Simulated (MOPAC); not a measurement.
# PM6-DH2 run of C2H7N (dimethylamine)

Aim: the adiabatic ionisation energy of C2H7N (dimethylamine) at PM6-DH2, from 2 runs. 

The results are computed with MOPAC 23.2.5.

7 further runs of the same task are left out: 7 set aside as unsound or not needed.

**What was measured.**

Active Thermochemical Tables quotes, for the gas at 298.15 K: heat of formation -3.8 kcal/mol.

The results are compared with them further down.

**1. Starting point**

The species is C2H7N (10 atoms), meant as a singlet with charge 0. SMILES: `CNC`. All atoms were displaced at random from a relaxed shape. The run starts from this shape.

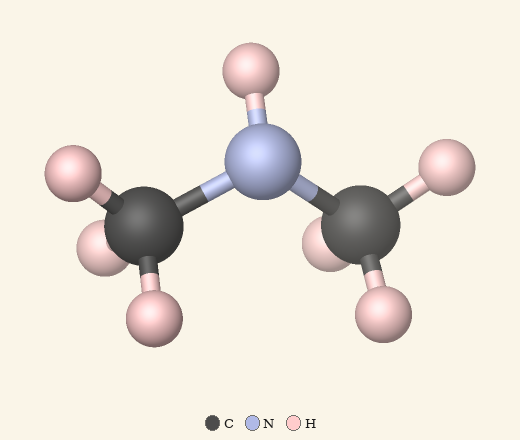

The structure, seen from a chosen angle (carbon dark grey, nitrogen light blue, hydrogen pink).

**2. A structure relaxation at PM6-DH2**

Contents of job.mop:

```
PM6-DH2 BONDS EF PRECISE CYCLES=300 GNORM=0.01 DISP THREADS=1 AUX(PRECISION=6)
C2H7N, PM6-DH2

C     -0.867715     0.403375    -0.737020
N     -0.454084    -0.167230     0.502321
C      0.944853    -0.510085     0.561880
H     -1.902403     0.683643    -0.718409
H     -0.745948    -0.336637    -1.545871
H     -0.275454     1.297314    -1.052596
H     -0.692128     0.462606     1.269755
H      1.156224    -1.293233    -0.148003
H      1.199957    -0.879685     1.555377
H      1.599569     0.366071     0.327371
```

Command:

```bash
$ mopac job.mop
```

job.out:

```text
MOPAC v23.2.5
PM6-DH2 CALCULATION RESULTS
[...]
 *  GNORM      - EXIT WHEN GRADIENT NORM DROPS BELOW 0.010
[...]
           Empirical Formula: C2 H7 N  =    10 atoms
      MOLECULAR POINT GROUP   :   Cs
[...]
 CYCLE:     1 TIME:   0.008 TIME LEFT:  2.00D  GRAD.:   105.699 HEAT:  1.002198
[...]
 CYCLE:    45 TIME:   0.000 TIME LEFT:  2.00D  GRAD.:     0.008 HEAT: -3.263392
[...]
     SCF FIELD WAS ACHIEVED
[...]
                              SUM =         -3.26339 KCAL/MOL = FINAL HEAT OF FORMATION
          TOTAL ENERGY            =       -519.75340 EV
          ELECTRONIC ENERGY       =      -1689.77431 EV
          CORE-CORE REPULSION     =       1170.02091 EV
          COSMO AREA              =         92.84 SQUARE ANGSTROMS
          COSMO VOLUME            =         75.26 CUBIC ANGSTROMS
          GRADIENT NORM           =          0.00818          =       0.00259 PER ATOM
          IONIZATION POTENTIAL    =          8.957890 EV
          HOMO LUMO ENERGIES (EV) =         -8.958  3.171
          NO. OF FILLED LEVELS    =         10
          MOLECULAR WEIGHT        =         45.0840         POINT GROUP:  Cs
[...]
                             CARTESIAN COORDINATES
   1    C       -0.876544257     0.415264415    -0.773883696
   2    N       -0.476149835    -0.163530542     0.539348267
   3    C        0.972318352    -0.511376486     0.568395534
   4    H       -1.954139654     0.644949204    -0.741435306
   5    H       -0.732109224    -0.338620427    -1.565455372
   6    H       -0.335097408     1.325789158    -1.068521729
   7    H       -0.664871245     0.526637935     1.275734972
   8    H        1.175732578    -1.294725701    -0.180456444
   9    H        1.209588938    -0.940898420     1.555430360
  10    H        1.658637991     0.326571302     0.379059463
           Empirical Formula: C2 H7 N  =    10 atoms
[...]
              NET ATOMIC CHARGES AND DIPOLE CONTRIBUTIONS
  ATOM NO.   TYPE          CHARGE      No. of ELECS.   s-Pop       p-Pop
    1          C          -0.344743        4.3447     1.08828     3.25646
    2          N          -0.361553        5.3616     1.62088     3.74067
    3          C          -0.344743        4.3447     1.08828     3.25646
    4          H           0.150116        0.8499     0.84988
    5          H           0.153542        0.8465     0.84646
    6          H           0.120909        0.8791     0.87909
    7          H           0.201902        0.7981     0.79810
    8          H           0.153540        0.8465     0.84646
    9          H           0.150119        0.8499     0.84988
   10          H           0.120911        0.8791     0.87909
 DIPOLE           X         Y         Z       TOTAL
 POINT-CHG.     0.583     0.495    -0.460     0.893
 HYBRID         0.474     0.926    -0.014     1.041
 SUM            1.057     1.422    -0.474     1.834
[...]
 * JOB ENDED NORMALLY *
[...]
```

It took 0.1 s on 1 thread of Arm Neoverse V1, shared host.

Steps, from the record of the run:

```
step  energy from the first frame kept (eV)  largest force (eV/Å)
   0                                 0.0000                2.9903
   2                                -0.0983                1.7139
   4                                -0.1697                0.5820
   6                                -0.1788                0.2832
   8                                -0.1817                0.1747
  10                                -0.1831                0.0457
  12                                -0.1835                0.0432
  14                                -0.1839                0.0318
  16                                -0.1841                0.0266
  18                                -0.1842                0.0182
  20                                -0.1843                0.0154
  22                                -0.1845                0.0239
  24                                -0.1847                0.0236
  26                                -0.1849                0.0148
  28                                -0.1849                0.0067
  30                                -0.1849                0.0023
  32                                -0.1849                0.0012
  34                                -0.1849                0.0017
  36                                -0.1849                0.0020
  38                                -0.1850                0.0032
  40                                -0.1850                0.0011
  42                                -0.1850                0.0005
  44                                -0.1850                0.0002
```

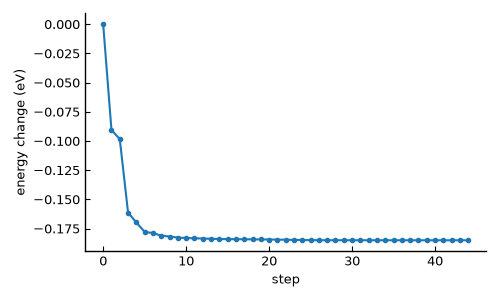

Energy along the run.

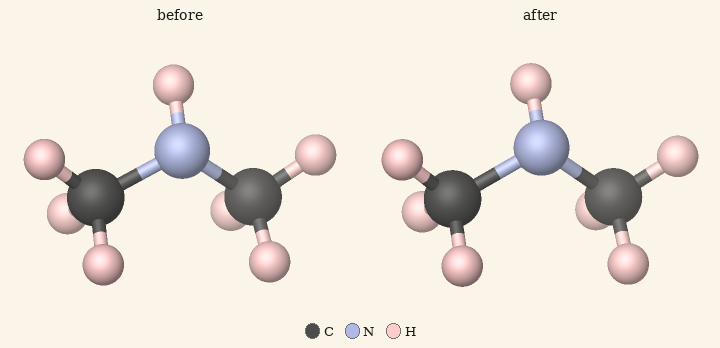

Before and after, at one scale.

After the run. Bond lengths: C1–N2 1.490 Å, N2–C3 1.490 Å, C1–H4 1.102 Å, C1–H5 1.103 Å, C1–H6 1.100 Å, N2–H7 1.027 Å, C3–H8 1.103 Å, C3–H9 1.102 Å, C3–H10 1.100 Å. Some angles: C1–N2–C3 111.7°, C1–N2–H7 108.8°, C3–N2–H7 108.8°, N2–C1–H4 108.5°, N2–C1–H5 109.4°, N2–C1–H6 115.2°, N2–C3–H8 109.4°, N2–C3–H9 108.5°, N2–C3–H10 115.2°, H4–C1–H5 107.0°.

**3. The doublet cation: a structure relaxation at PM6-DH2**

Contents of run.mop:

```
pm6-dh2 cycles=300 uhf disp gnorm=0.05 charge=1 aux(precision=9) threads=1
C2H7N, PM6-DH2

C     -0.876544 1     0.415264 1    -0.773884 1
N     -0.476150 1    -0.163531 1     0.539348 1
C      0.972318 1    -0.511376 1     0.568396 1
H     -1.954140 1     0.644949 1    -0.741435 1
H     -0.732109 1    -0.338620 1    -1.565455 1
H     -0.335097 1     1.325789 1    -1.068522 1
H     -0.664871 1     0.526638 1     1.275735 1
H      1.175733 1    -1.294726 1    -0.180456 1
H      1.209589 1    -0.940898 1     1.555430 1
H      1.658638 1     0.326571 1     0.379059 1
```

Command:

```bash
$ mopac run.mop
```

run.out (excerpt; [...] marks lines left out):

```text
MOPAC v23.2.5
PM6-DH2 CALCULATION RESULTS
[...]
 *  GNORM      - EXIT WHEN GRADIENT NORM DROPS BELOW 0.050
[...]
           Empirical Formula: C2 H7 N  =    10 atoms
      MOLECULAR POINT GROUP   :   Cs
[...]
 CYCLE:     1 TIME:   0.000 TIME LEFT:  2.00D  GRAD.:   152.764 HEAT:  192.9633
[...]
 CYCLE:   130 TIME:   0.000 TIME LEFT:  2.00D  GRAD.:     0.046 HEAT:  173.2002
[...]
     SCF FIELD WAS ACHIEVED
[...]
                              SUM =        173.20024 KCAL/MOL = FINAL HEAT OF FORMATION
          TOTAL ENERGY            =       -512.07847 EV
          ELECTRONIC ENERGY       =      -1680.29763 EV
          CORE-CORE REPULSION     =       1168.21917 EV
          COSMO AREA              =         92.55 SQUARE ANGSTROMS
          COSMO VOLUME            =         74.06 CUBIC ANGSTROMS
          GRADIENT NORM           =          0.04556          =       0.01441 PER ATOM
          IONIZATION POTENTIAL    =         17.015070 EV
          ALPHA SOMO LUMO (EV)    =        -17.015 -4.866
          BETA  SOMO LUMO (EV)    =        -19.089 -6.692
          NO. OF ALPHA ELECTRONS  =         10
          NO. OF BETA  ELECTRONS  =          9
          MOLECULAR WEIGHT        =         45.0840         POINT GROUP:  C2
[...]
                             CARTESIAN COORDINATES
[...]
              NET ATOMIC CHARGES AND DIPOLE CONTRIBUTIONS
  ATOM NO.   TYPE          CHARGE      No. of ELECS.   s-Pop       p-Pop
    1          C          -0.464665        4.4647     1.10522     3.35945
    2          N           0.198459        4.8015     1.42394     3.37760
    3          C          -0.464017        4.4640     1.10522     3.35879
    4          H           0.240213        0.7598     0.75979
    5          H           0.234304        0.7657     0.76570
    6          H           0.252191        0.7478     0.74781
    7          H           0.276595        0.7234     0.72340
    8          H           0.237087        0.7629     0.76291
    9          H           0.253031        0.7470     0.74697
   10          H           0.236802        0.7632     0.76320
 DIPOLE           X         Y         Z       TOTAL
 POINT-CHG.    -0.182     0.266     0.370     0.490
 HYBRID        -0.095     0.174     0.237     0.309
 SUM           -0.276     0.440     0.607     0.799
[...]
                    (S**2)  =    0.761918
[...]
 * JOB ENDED NORMALLY *
[...]
```

It took 0.26 s on 1 thread of Arm Neoverse V1, shared host.

Step by step:

```
step  energy from the first frame kept (eV)  largest force (eV/Å)
   0                                 0.0000                5.2369
   6                                -0.7395                0.7081
  12                                -0.8408                0.1373
  18                                -0.8450                0.0224
  24                                -0.8452                0.0105
  30                                -0.8456                0.0100
  36                                -0.8488                0.0659
  42                                -0.8533                0.0673
  48                                -0.8548                0.0478
  54                                -0.8556                0.0187
  60                                -0.8560                0.0160
  66                                -0.8563                0.0170
  72                                -0.8562                0.0447
  78                                -0.8563                0.0113
  84                                -0.8565                0.0221
  90                                -0.8567                0.0213
  96                                -0.8568                0.0336
 102                                -0.8569                0.0048
 108                                -0.8569                0.0423
 114                                -0.8570                0.0055
 120                                -0.8570                0.0013
 126                                -0.8570                0.0431
 129                                -0.8570                0.0010
```

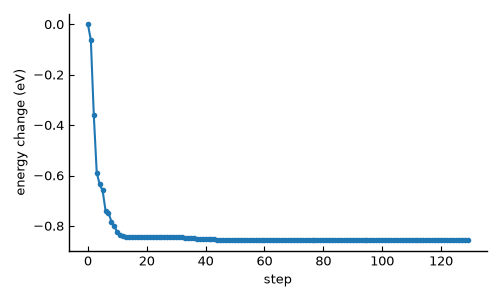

Energy along the run.

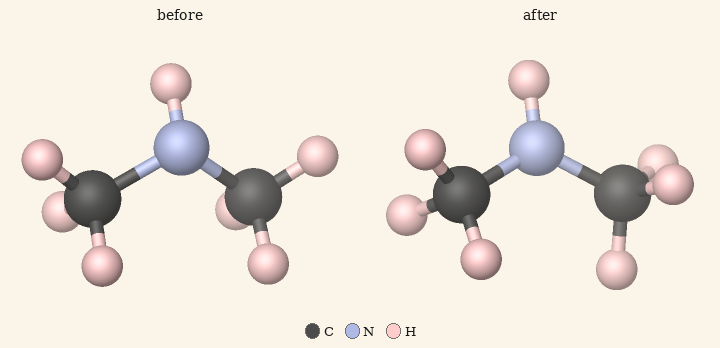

Before and after, at one scale.

After the run. Bond lengths: C1–N2 1.435 Å, N2–C3 1.435 Å, C1–H4 1.119 Å, C1–H5 1.115 Å, C1–H6 1.126 Å, N2–H7 1.023 Å, C3–H8 1.117 Å, C3–H9 1.126 Å, C3–H10 1.118 Å. Some angles: C1–N2–C3 122.2°, C1–N2–H7 118.8°, C3–N2–H7 119.0°, N2–C1–H4 112.6°, N2–C1–H5 114.6°, N2–C1–H6 111.4°, N2–C3–H8 114.3°, N2–C3–H9 111.4°, N2–C3–H10 112.9°, H4–C1–H5 107.2°.

**4. What came out**

At PM6-DH2:

| quantity | value |
| --- | --- |
| run 1, PM6-DH2: total energy at the end | -19.10059 Eh |
| run 1, PM6-DH2: dipole moment | 1.83 D |
| run 1, PM6-DH2: HOMO energy | -8.96 eV |
| run 1, PM6-DH2: LUMO energy | 3.17 eV |
| run 1, PM6-DH2: HOMO–LUMO gap | 12.13 eV |
| run 1, PM6-DH2: dispersion energy | -0.77 kJ/mol |
| run 1, PM6-DH2: heat of formation | -3.3 kcal/mol |
| doublet cation: total energy at the end | -18.81854 Eh |
| doublet cation: HOMO energy (over α and β) | -17.02 eV |
| doublet cation: LUMO energy (over α and β) | -6.69 eV |
| doublet cation: dispersion energy | -0.88 kJ/mol |
| doublet cation: heat of formation | 173.2 kcal/mol |
| doublet cation: ⟨S²⟩ | 0.762 |
| adiabatic ionisation energy (to the doublet cation, no zero-point term) | 7.652 eV |

**Reading.** The adiabatic ionisation energy (to the doublet cation, no zero-point term) is 7.65 eV (176 kcal/mol). The optimisation (run 1, PM6-DH2) took 44 steps and changed the energy by -0.185 eV. The measured heat of formation at 298 K is -3.8 kcal/mol (Active Thermochemical Tables); the method is off by +0.5 kcal/mol. The optimisation (doublet cation) took 129 steps and changed the energy by -0.857 eV.
